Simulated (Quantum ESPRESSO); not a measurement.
# Vibrational modes of ZrO₂

ZrO₂, cubic, space group Fm3̄m (No. 225). The arrows show how the atoms move in two of the vibrations at the zone centre; half a period later all arrows turn round. Modes computed with LDA in Quantum ESPRESSO (a plane-wave cutoff of 1252 eV and 8 × 8 × 8 k-points), at the computed lattice constants.

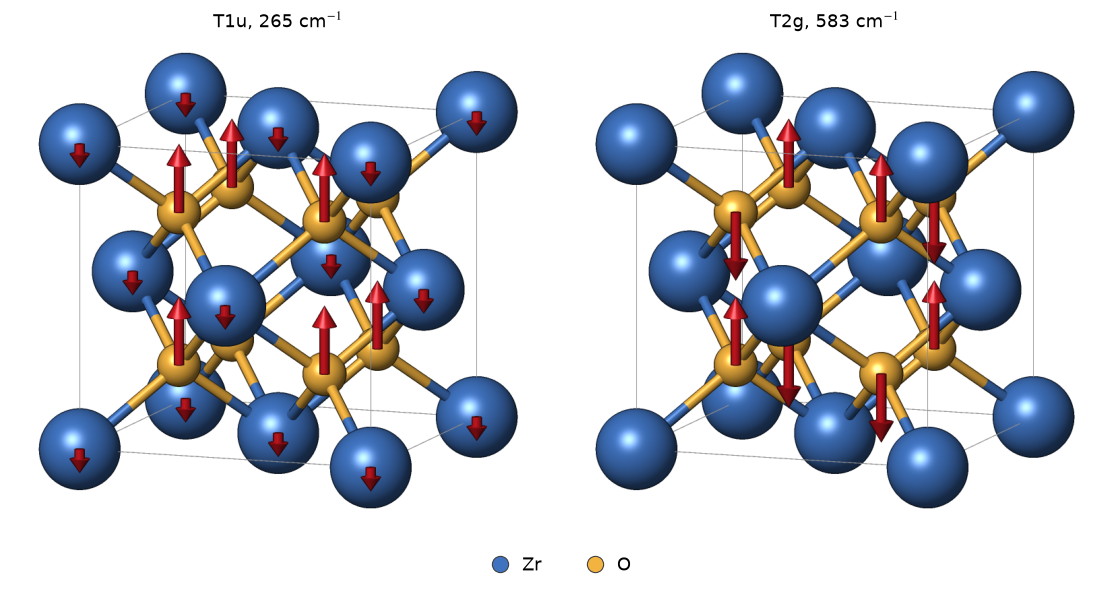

The T1u mode at 265 cm⁻¹ is threefold, so the motion can also point elsewhere; in it O has 74 % of the kinetic energy. It absorbs infrared light. The T2g mode at 583 cm⁻¹ is threefold, so the motion can also point elsewhere; in it the Zr atom stays at rest and the O atoms move. It absorbs no infrared light. The electric field that a polar vibration sets up near the zone centre splits off a longitudinal mode at a higher frequency, which isn't drawn here.

Pure ZrO₂ takes this form only at high temperature.

Wall times in the study that this comes from, which may hold more runs than are used here (LDA, ZrO2, 3 atoms, k-mesh 8×8×8, cutoff 92 Ry), on shared hosts:

| program | run | hardware | wall time |
| --- | --- | --- | --- |
| Quantum ESPRESSO's pw.x | SCF | 4 MPI ranks of Arm Neoverse N1 | 23 s |
| Quantum ESPRESSO's ph.x | phonons by linear response | 4 MPI ranks of Arm Neoverse N1 | 9 min |
| Quantum ESPRESSO's dynmat.x | zone-centre modes, IR and Raman | 1 thread of Arm Neoverse N1 | 0.48 s |

Each time is that of one step. Some steps read the files of earlier runs, which need not all be listed here.

[This study's Quantum ESPRESSO runs used version 7.5.]
